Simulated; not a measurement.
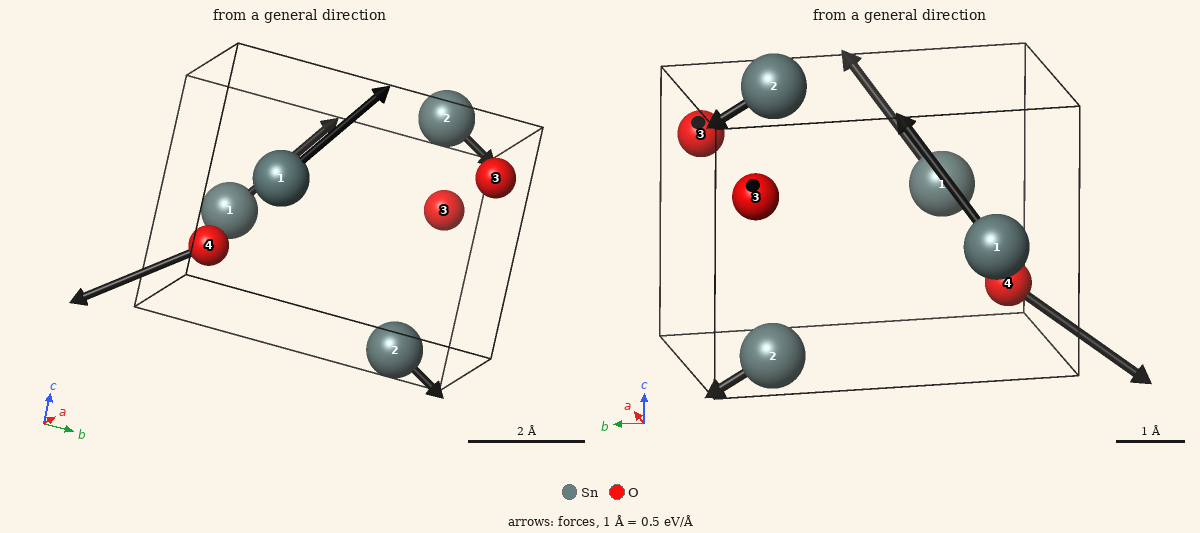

The crystal in a spheres-only representation, seen from two general directions. The edges of the simulation cell are marked. The arrows are the computed forces on the atoms.

System: SnO. The calculation used an electronic-structure code, DFT PBEsol, scalar-relativistic, plane waves, PAW, with a 420 eV plane-wave basis, k-grid 8×6×6, Gaussian smearing of 0.05 eV, no spin polarisation.

> Do the forces show a relaxed structure?

No. The atoms still feel forces of up to about 1.2 eV/Å, far above a usual threshold of 0.01 to 0.03 eV/Å.

Its origin is a structure listed in the Materials Project. The cell was then strained or its atoms displaced on purpose. It was the input of a calculation with the program.

The PBEsol single point behind this (4 atoms in its input) took 8.9 s of wall time on 2 threads of Arm Neoverse V2, with a peak memory of 0.46 GiB. The host was shared, so the time is rough. The program was a development build.
